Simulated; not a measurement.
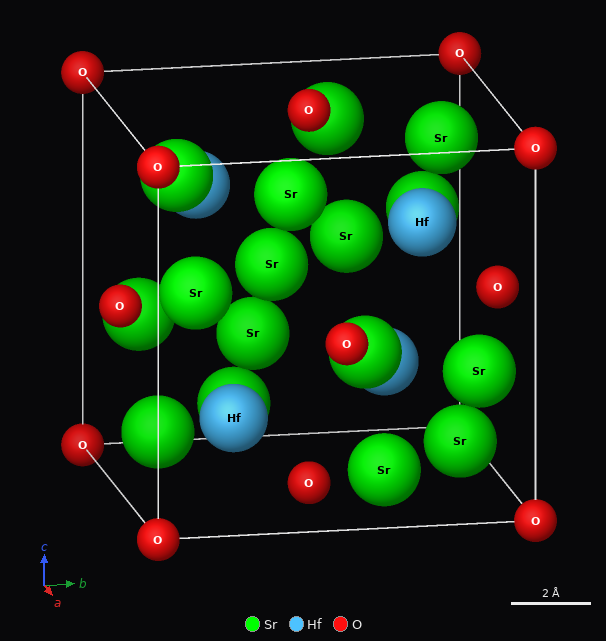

Spheres-only drawing of the structure, looking slightly off an axis. The lines enclose the conventional unit cell; boundary atoms appear with their images. Cell: a = 9.83 Å, b = 9.83 Å, c = 9.83 Å, α = 90.00°, β = 90.00°, γ = 90.00°.

It goes back to a structure type filled with these elements by a generator (whether the compound takes this form wasn't checked). Earlier steps of the study may have refined or changed the cell and positions. It was run through an electronic-structure code as a DFT input.

**Give a description of the structure.**

The structure is one of Sr$_{4}$HfO. It is face-centred cubic, space group F-43m (No. 216). One cell contains 16 Sr, 4 Hf, 4 O, 24 atoms in all.

Setup: DFT PBE, scalar-relativistic, plane waves, PAW; plane-wave cutoff 420 eV, k-points about 0.14 Å⁻¹ apart, Gaussian smearing of 0.1 eV, no spin polarisation.

**Predict the gap.**

A metal: bands cross the Fermi level.

**List the Bader charges.**

Sr +0.66 e; Hf -1.37 e; O -1.17 e.

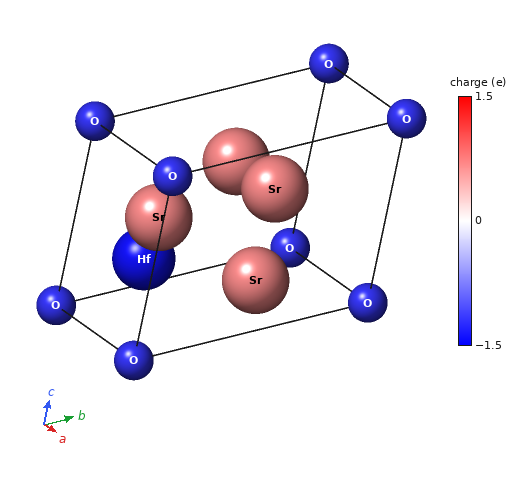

The atoms coloured by those charges. The run's cell of 6 atoms is drawn, so axes and origin can differ from the first picture.

**Do the forces and the stress vanish for this geometry?**

Yes. All forces vanish to within 0.01 eV/Å. The pressure is 0.0 GPa, close to zero.

The PBE single point behind this (6 atoms in its input) took 3.2 min on one thread of Intel Xeon at 2.7 GHz, with a peak memory of 0.9 GiB. The command was `dft run input.yaml --threads 1 --pin off --max-ram 2560MiB --backend cpu --events-out ev --progress --plain --runs-dir out`. The host was shared with other jobs. The program was a development build.
